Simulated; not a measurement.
**Molecular dynamics of C6H11BF4N2 (part 1 of 2)**

The run: molecular dynamics of C6H11BF4N2, SMILES CCn1cc[n+](C)c1.F[B-](F)(F)F. Method and program: RKS revPBE/def2-SVP.

The geometry comes from this level: PBE-D4/def2-SVP. Figures and captions count atoms from 1; the log counts them from 0 in places.

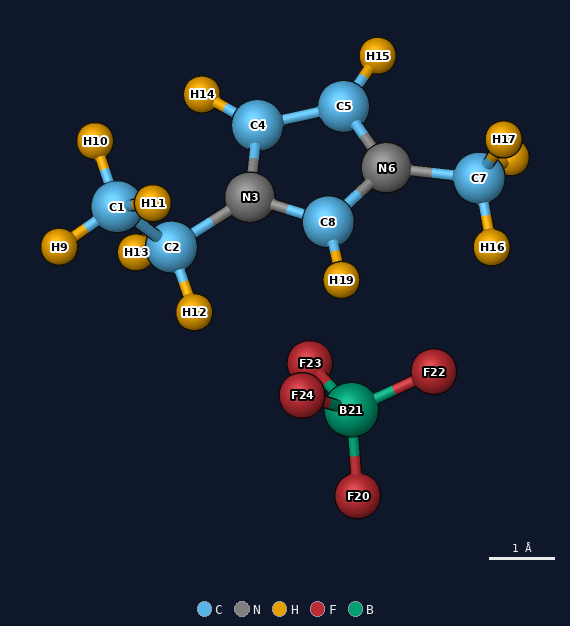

Figure 1. The structure as given in the input (ball-and-stick view, seen at a tilt; atoms are numbered from 1 in the order of the input). Bond lengths as drawn: B–F 1.37 to 1.45 Å, C–C 1.38 to 1.52 Å, C–H 1.09 to 1.11 Å and C–N 1.34 to 1.47 Å.

### Input
```yaml
crystal:
  periodic: [false, false, false]
  atoms:
    - {symbol: C, position_ang: [3.038895, 0.623151, 0.281808]}
    - {symbol: C, position_ang: [1.943494, -0.409368, 0.042560]}
    - {symbol: N, position_ang: [0.668633, -0.038956, 0.677610]}
    - {symbol: C, position_ang: [0.298103, -0.227093, 1.998155]}
    - {symbol: C, position_ang: [-1.022151, 0.144424, 2.100128]}
    - {symbol: N, position_ang: [-1.426929, 0.544283, 0.834913]}
    - {symbol: C, position_ang: [-2.772258, 0.932174, 0.417548]}
    - {symbol: C, position_ang: [-0.387646, 0.424626, -0.008334]}
    - {symbol: H, position_ang: [3.970510, 0.294560, -0.218877]}
    - {symbol: H, position_ang: [3.261186, 0.756805, 1.360447]}
    - {symbol: H, position_ang: [2.757726, 1.608170, -0.141577]}
    - {symbol: H, position_ang: [1.708414, -0.536125, -1.032900]}
    - {symbol: H, position_ang: [2.219635, -1.406467, 0.439098]}
    - {symbol: H, position_ang: [0.988863, -0.622440, 2.748574]}
    - {symbol: H, position_ang: [-1.703876, 0.138803, 2.955407]}
    - {symbol: H, position_ang: [-2.881177, 0.648959, -0.647105]}
    - {symbol: H, position_ang: [-2.927475, 2.019708, 0.557877]}
    - {symbol: H, position_ang: [-3.510151, 0.372970, 1.020700]}
    - {symbol: H, position_ang: [-0.393811, 0.597109, -1.096672]}
    - {symbol: F, position_ang: [-0.904315, -2.011223, -3.592311]}
    - {symbol: B, position_ang: [-0.777713, -1.209917, -2.484184]}
    - {symbol: F, position_ang: [-1.971072, -0.459163, -2.229761]}
    - {symbol: F, position_ang: [-0.460139, -1.948563, -1.315286]}
    - {symbol: F, position_ang: [0.283244, -0.236417, -2.667817]}
basis:
  gaussian: {orbitals: def2-SVP}
hamiltonian: {xc: {name: revPBE}}
md: {timestep: 1 fs, n_steps: 12, ensemble: nve, temperature: 700, initial_velocities: maxwell_boltzmann, seed: 822}
scf: {omitted_lower_state_checks: [starts]}
```

Hardware: 4 threads of Arm Neoverse V1, 23 GiB of memory available, shared host.

Command:
```bash
dft run in.yaml --threads 4 --pin off --events-out ev --progress --plain --max-ram 6963MiB
```

### Output
```
Functional definition: revPBE
  name "revPBE"
  cite "Zhang & Yang, Phys. Rev. Lett. 80, 890 (1998) doi:10.1103/PhysRevLett.80.890"
  cite "Perdew, Burke & Ernzerhof, Phys. Rev. Lett. 77, 3865 (1996) doi:10.1103/PhysRevLett.77.3865"
  parameter kappa = 1.245
  parameter beta = 0.06672455060314922
  exchange = pbe_x(kappa = kappa, mu = beta*pi^2/3)
  correlation = pbe_c(beta = beta)
these checks for a lower state are left out or cut short: starts
2676 factors; their error is unknown
mean field evaluation 1: about -20894.9785 eV, gradient 8.1e1 eV
mean field evaluation 2: about -20883.0432 eV, gradient 1.1e2 eV
mean field evaluation 4: about -20908.7998 eV, gradient 7.2e0 eV
mean field evaluation 8: about -20908.9178 eV, gradient 4.5e-1 eV
mean field evaluation 16: about -20908.7717 eV, gradient 3.7e-3 eV
mean field -20908.77171650 eV, -768.3831881070 hartree, gradient 3.9e-5 eV, S^2 0.000000; 0 other end points of the search recorded, 0 dependent functions left out
the calculation of the forces begins
reference -20908.77178168 eV, -768.3831905021 hartree; 51, 51 occupied and 186, 186 virtual orbitals, 2676 factors
md step     0: t =     0.00 fs  T =   700.0 K  F+E_penalty+E_count = -20908.77171650 eV  E_kin = 1.990604 eV  conserved = -20906.78111252 eV  (31 SCF iters)
these checks for a lower state are left out or cut short: starts, cluster_reference, orbital_swaps, neighbouring_geometries, increment
2676 factors; their error is unknown
mean field -20908.67654730 eV, -768.3796907034 hartree, gradient 2.5e-5 eV, S^2 0.000000; 0 other end points of the search recorded, 0 dependent functions left out
[... from here on the field's lines of each further geometry are left out, up to the last ...]
md step     1: t =     1.00 fs  T =   668.2 K  F+E_penalty+E_count = -20908.67654730 eV  E_kin = 1.900166 eV  conserved = -20906.77638109 eV  (32 SCF iters)
md step     2: t =     2.00 fs  T =   597.4 K  F+E_penalty+E_count = -20908.46567688 eV  E_kin = 1.698702 eV  conserved = -20906.76697510 eV  (32 SCF iters)
md step     3: t =     3.00 fs  T =   532.6 K  F+E_penalty+E_count = -20908.27827469 eV  E_kin = 1.514622 eV  conserved = -20906.76365225 eV  (33 SCF iters)
md step     4: t =     4.00 fs  T =   491.8 K  F+E_penalty+E_count = -20908.16651322 eV  E_kin = 1.398638 eV  conserved = -20906.76787519 eV  (33 SCF iters)
md step     5: t =     5.00 fs  T =   457.2 K  F+E_penalty+E_count = -20908.07174825 eV  E_kin = 1.300178 eV  conserved = -20906.77157056 eV  (33 SCF iters)
md step     6: t =     6.00 fs  T =   411.4 K  F+E_penalty+E_count = -20907.93924495 eV  E_kin = 1.169863 eV  conserved = -20906.76938226 eV  (33 SCF iters)
md step     7: t =     7.00 fs  T =   365.8 K  F+E_penalty+E_count = -20907.80296523 eV  E_kin = 1.040174 eV  conserved = -20906.76279140 eV  (33 SCF iters)
md step     8: t =     8.00 fs  T =   351.9 K  F+E_penalty+E_count = -20907.76055556 eV  E_kin = 1.000700 eV  conserved = -20906.75985572 eV  (33 SCF iters)
md step     9: t =     9.00 fs  T =   382.3 K  F+E_penalty+E_count = -20907.85303724 eV  E_kin = 1.087191 eV  conserved = -20906.76584597 eV  (33 SCF iters)
md step    10: t =    10.00 fs  T =   428.1 K  F+E_penalty+E_count = -20907.99172236 eV  E_kin = 1.217452 eV  conserved = -20906.77426993 eV  (32 SCF iters)
md step    11: t =    11.00 fs  T =   448.4 K  F+E_penalty+E_count = -20908.05085033 eV  E_kin = 1.274997 eV  conserved = -20906.77585361 eV  (32 SCF iters)
the calculation of the forces begins
reference -20908.00403260 eV, -768.3549762439 hartree; 51, 51 occupied and 186, 186 virtual orbitals, 2676 factors
these checks for a lower state are left out or cut short: starts
2676 factors; their error is unknown
mean field -20908.00396806 eV, -768.3549738720 hartree, gradient 3.2e-5 eV, S^2 0.000000; 0 other end points of the search recorded, 0 dependent functions left out
the calculation of the forces begins
reference -20908.00403260 eV, -768.3549762439 hartree; 51, 51 occupied and 186, 186 virtual orbitals, 2676 factors
md step    12: t =    12.00 fs  T =   434.0 K  F+E_penalty+E_count = -20908.00396806 eV  E_kin = 1.234109 eV  conserved = -20906.76985875 eV  (14 SCF iters)
```

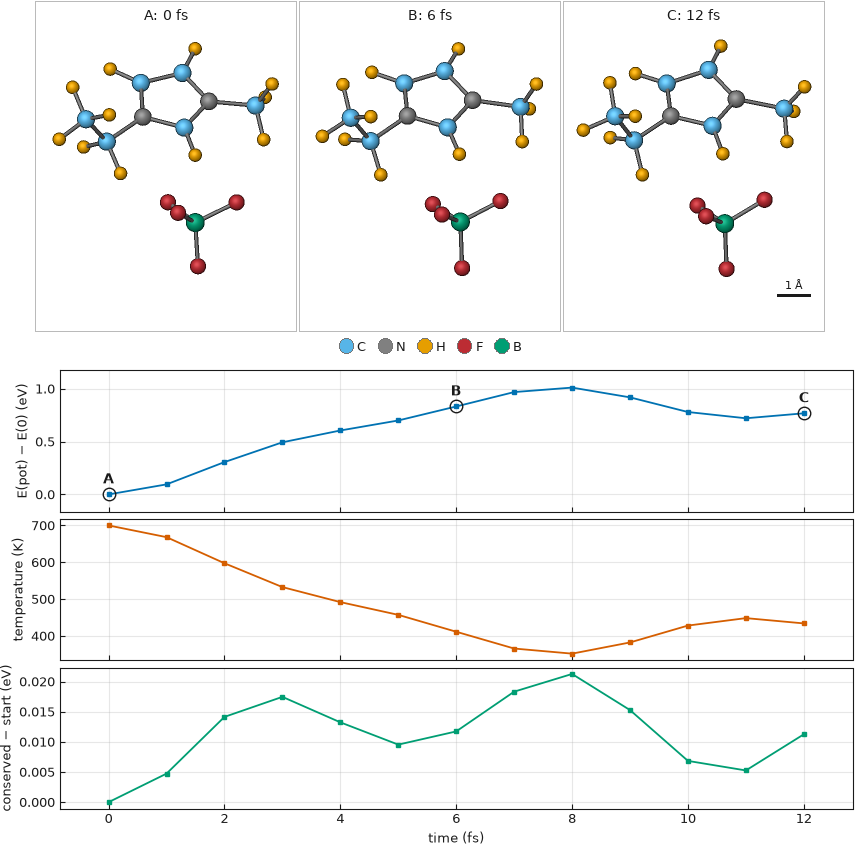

Figure 2. Frames of the molecular dynamics (ball-and-stick, seen at a tilt) above the curves, on which the letters mark them. The trajectory kept here has 13 frames over 12 fs. The temperature starts at 700 K, ranges from 352 to 700 K and averages 403 K over the second half. The potential energy ends 0.768 eV above its first value. The conserved quantity stays within 0.021 eV. After an unweighted best fit of the last frame on the first, the root-mean-square displacement is 0.19 Å, and H18 has moved furthest (0.36 Å).

```
Total energy: -20908.00403260 eV, -768.3549762439 hartree
Atom 0 at     2.983222     0.644057     0.379518 Å, force     0.758924     0.827907    -0.593876 eV/Å
Atom 1 at     1.956352    -0.410170     0.095184 Å, force    -0.204015     0.009501     0.118244 eV/Å
Atom 2 at     0.684518     0.002193     0.691892 Å, force    -0.267116    -0.775308    -0.078914 eV/Å
Atom 3 at     0.345740    -0.284726     2.014149 Å, force    -1.385515     1.559901    -0.872131 eV/Å
Atom 4 at    -0.950192     0.212167     2.179300 Å, force    -0.656836    -1.078764     0.127899 eV/Å
Atom 5 at    -1.394746     0.597725     0.895181 Å, force    -1.178491     0.408186    -0.088036 eV/Å
Atom 6 at    -2.809623     0.851042     0.359263 Å, force     1.377306    -1.045073    -0.542911 eV/Å
Atom 7 at    -0.366598     0.502526     0.018809 Å, force     0.283007    -0.114944    -0.238911 eV/Å
Atom 8 at     3.979680     0.230735     0.150814 Å, force     0.264855     0.139414    -0.122176 eV/Å
Atom 9 at     2.957408     0.853217     1.459297 Å, force     0.155168     0.258423     0.247757 eV/Å
Atom 10 at     2.846083     1.606939    -0.180748 Å, force     0.019087    -0.408125     0.164001 eV/Å
Atom 11 at     1.799549    -0.766803    -0.941061 Å, force    -0.069340     0.387373    -0.048805 eV/Å
Atom 12 at     2.264455    -1.258385     0.692566 Å, force     0.105003    -1.022986     0.192700 eV/Å
Atom 13 at     1.054437    -0.758072     2.667415 Å, force     0.375223    -0.225998     0.634997 eV/Å
Atom 14 at    -1.652667     0.125676     3.064700 Å, force     0.720534     0.201262    -0.995321 eV/Å
Atom 15 at    -2.657212     0.722119    -0.741506 Å, force    -0.372111     0.015889     0.410839 eV/Å
Atom 16 at    -3.149687     1.852671     0.555699 Å, force    -0.238004     0.974845     0.538405 eV/Å
Atom 17 at    -3.553760     0.083844     0.683183 Å, force     0.529511     0.168692     0.224722 eV/Å
Atom 18 at    -0.334511     0.701225    -1.099400 Å, force    -0.239442    -0.205695     1.098814 eV/Å
Atom 19 at    -0.971167    -2.126811    -3.619509 Å, force    -0.073959     1.904676     0.675849 eV/Å
Atom 20 at    -0.792709    -1.162543    -2.544527 Å, force     0.052066    -1.835593    -0.680920 eV/Å
Atom 21 at    -1.970521    -0.415876    -2.155388 Å, force     0.268231     0.030429    -0.982776 eV/Å
Atom 22 at    -0.491093    -1.963510    -1.423203 Å, force     0.534564     0.093575     0.773208 eV/Å
Atom 23 at     0.311974    -0.237514    -2.782641 Å, force    -0.758650    -0.267589     0.037342 eV/Å
Dipole moment:     0.353390     1.038884     2.280086 e Å
Checks for a lower state left out: starts
```

### Trajectory as extended XYZ (Å, eV, eV/Å), 13 frames, from step=0 to step=12
```
24
Properties=species:S:1:pos:R:3:forces:R:3 step=0 time_fs=0.0 energy=-20908.77172 temperature=700.0
C     3.0389    0.6232    0.2818    0.1426   0.1054   0.0188
C     1.9435   -0.4094    0.0426    0.1101  -0.1533  -0.1247
N     0.6686   -0.0390    0.6776    0.0446  -0.0110   0.0110
C     0.2981   -0.2271    1.9982    0.0979  -0.0546   0.2157
C    -1.0222    0.1444    2.1001   -0.1027  -0.0352   0.2127
N    -1.4269    0.5443    0.8349   -0.0553   0.0432   0.0319
C    -2.7723    0.9322    0.4175   -0.2272   0.0560  -0.0809
C    -0.3876    0.4246   -0.0083    0.0046   0.1189  -0.1715
H     3.9705    0.2946   -0.2189    0.0249  -0.0013  -0.0066
H     3.2612    0.7568    1.3604    0.0203   0.0102   0.0053
H     2.7577    1.6082   -0.1416    0.0162   0.0177  -0.0013
H     1.7084   -0.5361   -1.0329    0.0601   0.0004   0.0534
H     2.2196   -1.4065    0.4391    0.0112  -0.0069  -0.0040
H     0.9889   -0.6224    2.7486   -0.0039   0.0039   0.0075
H    -1.7039    0.1388    2.9554   -0.0011   0.0012   0.0089
H    -2.8812    0.6490   -0.6471   -0.0375   0.0359   0.0438
H    -2.9275    2.0197    0.5579   -0.0121   0.0279   0.0033
H    -3.5102    0.3730    1.0207   -0.0223  -0.0006   0.0117
H    -0.3938    0.5971   -1.0967   -0.0014   0.0343   0.0960
F    -0.9043   -2.0112   -3.5923   -0.0320  -0.1790  -0.2452
B    -0.7777   -1.2099   -2.4842   -0.0162  -0.0129  -0.0547
F    -1.9711   -0.4592   -2.2298   -0.2284   0.0775  -0.0506
F    -0.4601   -1.9486   -1.3153    0.0292  -0.2202   0.1643
F     0.2832   -0.2364   -2.6678    0.1784   0.1423  -0.1446
24
Properties=species:S:1:pos:R:3:forces:R:3 step=1 time_fs=1.0 energy=-20908.67655 temperature=668.2
C     3.0322    0.6196    0.2922   -0.1416   0.8754  -0.3242
C     1.9465   -0.4073    0.0445   -0.2321   0.2159  -0.1440
N     0.6644   -0.0330    0.6823    0.6350  -0.2275  -0.3178
C     0.2988   -0.2323    1.9990    0.1352   0.1040  -0.0984
C    -1.0078    0.1494    2.1083   -1.2673   0.0886   0.5626
N    -1.4251    0.5488    0.8404    0.1507  -0.0077  -0.0040
C    -2.7797    0.9316    0.4140    0.0032  -1.5524  -0.2776
C    -0.3784    0.4293   -0.0084   -0.6957   0.3889  -0.6034
H     3.9583    0.2989   -0.2022    0.3493  -0.1633  -0.0238
H     3.2162    0.7571    1.3729    0.1579   0.0658   0.0961
H     2.7741    1.6177   -0.1592    0.0365  -0.4060   0.2644
H     1.7190   -0.5611   -1.0293    0.0300   0.0285   0.0869
H     2.2342   -1.3684    0.4718    0.0791  -0.5961   0.1465
H     0.9905   -0.6302    2.7232    0.3409  -0.2068   0.4546
H    -1.7166    0.1378    2.9699    0.5187  -0.0020  -0.5028
H    -2.8508    0.6218   -0.6552   -0.0778   0.3041   0.2177
H    -2.9149    1.9926    0.5553   -0.3589   0.9116   0.1287
H    -3.5280    0.3114    0.9748    0.3207   0.4717  -0.0825
H    -0.3965    0.6074   -1.1175    0.0903  -0.0886   0.7694
F    -0.9098   -2.0240   -3.5965   -0.0225   0.2409   0.1178
B    -0.7800   -1.1973   -2.4836    0.0422  -0.6308  -0.4873
F    -1.9701   -0.4565   -2.2227   -0.2867   0.1714  -0.1103
F    -0.4633   -1.9498   -1.3257    0.0769  -0.1617   0.2641
F     0.2860   -0.2369   -2.6772    0.1159   0.1759  -0.1327
24
Properties=species:S:1:pos:R:3:forces:R:3 step=2 time_fs=2.0 energy=-20908.46568 temperature=597.4
C     3.0253    0.6167    0.3023   -0.2607   1.4723  -0.5798
C     1.9492   -0.4051    0.0463   -0.5047   0.3641  -0.0953
N     0.6606   -0.0272    0.6868    1.1745  -0.4320  -0.6216
C     0.2996   -0.2374    1.9997    0.2566   0.2015  -0.2872
C    -0.9944    0.1545    2.1168   -2.1887   0.1985   0.6774
N    -1.4232    0.5533    0.8459    0.3206  -0.0490  -0.0393
C    -2.7871    0.9298    0.4103    0.2464  -2.8452  -0.4511
C    -0.3698    0.4342   -0.0089   -1.3354   0.5892  -0.7530
H     3.9495    0.3016   -0.1857    0.5794  -0.2857   0.0019
H     3.1727    0.7579    1.3863    0.2731   0.1126   0.1147
H     2.7908    1.6232   -0.1744    0.0098  -0.6774   0.4695
H     1.7298   -0.5859   -1.0248   -0.0012   0.0509   0.1075
H     2.2495   -1.3361    0.5059    0.0971  -0.9721   0.2303
H     0.9954   -0.6400    2.7022    0.5694  -0.3528   0.7557
H    -1.7243    0.1369    2.9796    0.8501   0.0005  -0.7789
H    -2.8211    0.5975   -0.6612   -0.1357   0.5477   0.3293
H    -2.9057    1.9743    0.5540   -0.6374   1.5471   0.2180
H    -3.5428    0.2543    0.9281    0.5907   0.9057  -0.0980
H    -0.3983    0.6168   -1.1310    0.1717  -0.1627   1.1599
F    -0.9153   -2.0367   -3.6006   -0.0178   0.6166   0.4147
B    -0.7823   -1.1852   -2.4835    0.1136  -1.1855  -0.8481
F    -1.9693   -0.4537   -2.2157   -0.3423   0.2602  -0.1668
F    -0.4665   -1.9511   -1.3360    0.1227  -0.1031   0.3568
F     0.2889   -0.2373   -2.6867    0.0483   0.1987  -0.1165
24
Properties=species:S:1:pos:R:3:forces:R:3 step=3 time_fs=3.0 energy=-20908.27828 temperature=532.6
C     3.0183    0.6151    0.3120   -0.1424   1.8075  -0.7268
C     1.9516   -0.4026    0.0480   -0.6369   0.1611   0.1173
N     0.6576   -0.0218    0.6909    1.6129  -0.6087  -0.8924
C     0.3006   -0.2424    2.0002    0.5513   0.1746  -0.2334
C    -0.9828    0.1598    2.1260   -2.7499   0.2808   0.5124
N    -1.4210    0.5577    0.8514    0.4350  -0.0742  -0.0796
C    -2.7943    0.9258    0.4062    0.5124  -3.2455  -0.5146
C    -0.3622    0.4396   -0.0100   -1.8562   0.6905  -0.5610
H     3.9462    0.3016   -0.1693    0.6325  -0.3404   0.1015
H     3.1318    0.7599    1.4008    0.3642   0.1447   0.0474
H     2.8076    1.6224   -0.1850   -0.0601  -0.7444   0.5739
H     1.7406   -0.6101   -1.0194   -0.0340   0.0693   0.1084
H     2.2658   -1.3131    0.5421    0.0129  -0.9947   0.1515
H     1.0058   -0.6531    2.6884    0.5469  -0.3531   0.7861
H    -1.7238    0.1359    2.9818    0.9365   0.0042  -0.7785
H    -2.7927    0.5784   -0.6641   -0.2011   0.7306   0.3236
H    -2.9027    1.9708    0.5547   -0.7914   1.4965   0.2096
H    -3.5520    0.2059    0.8805    0.7129   1.1956  -0.0040
H    -0.3985    0.6247   -1.1334    0.2255  -0.1774   1.2210
F    -0.9208   -2.0490   -3.6045   -0.0179   0.9405   0.6444
B    -0.7845   -1.1741   -2.4841    0.1920  -1.6514  -1.1330
F    -1.9687   -0.4508   -2.2088   -0.3872   0.3370  -0.2205
F    -0.4696   -1.9524   -1.3461    0.1670  -0.0477   0.4429
F     0.2917   -0.2376   -2.6962   -0.0246   0.2048  -0.0960
```

Timing: the run behind this (24 atoms in its input) needed 72 s (wall time) on 4 threads of Arm Neoverse V1. The machine was shared, so the time is rough. The program was a development build.
